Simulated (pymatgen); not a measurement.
# SiO₂: X-ray powder diffraction

SiO₂ is tetragonal, space group P4₁2₁2 (No. 92). The X-ray powder pattern was calculated from the crystal structure from 0° to 25° for Mo Kα₁ radiation (0.7093 Å) (kinematic theory, neutral, spherical atoms, a B factor of 1.9 Å²). Lines under 0.5 % of the strongest are left out.

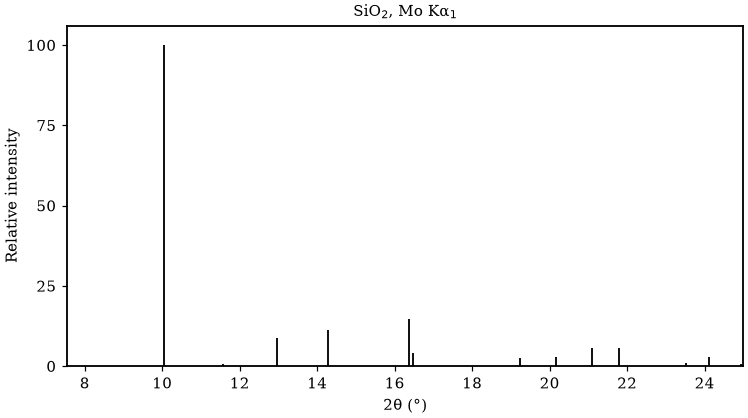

**How many lines reach a fifth of the strongest?** None but the strongest itself.

**(200) stands at 16.37° and (004) at 23.51°. What are a and c of this tetragonal cell?** (200) gives a = d√(h² + k²) = 2.491 × 2.000 = 4.98 Å; (004) gives c = 4d = 4 × 1.741 = 6.96 Å.

**What d belongs to the highest line, at 2θ = 10.04°?** d = λ / (2 sin θ) = 0.7093 / (2 × sin 5.020°) = 4.053 Å; the planes are (101).

**Where would the line at 16.37° stand with Co Kα radiation (1.79026 Å)?** The spacing stays at 2.491 Å, so sin θ = 1.79026 / (2 × 2.491) = 0.3593 and 2θ = 42.1°.

Cost of the run (pymatgen, X-ray powder pattern, SiO2): 2.3 s of wall time on 1 thread of Arm Neoverse N1, shared host.
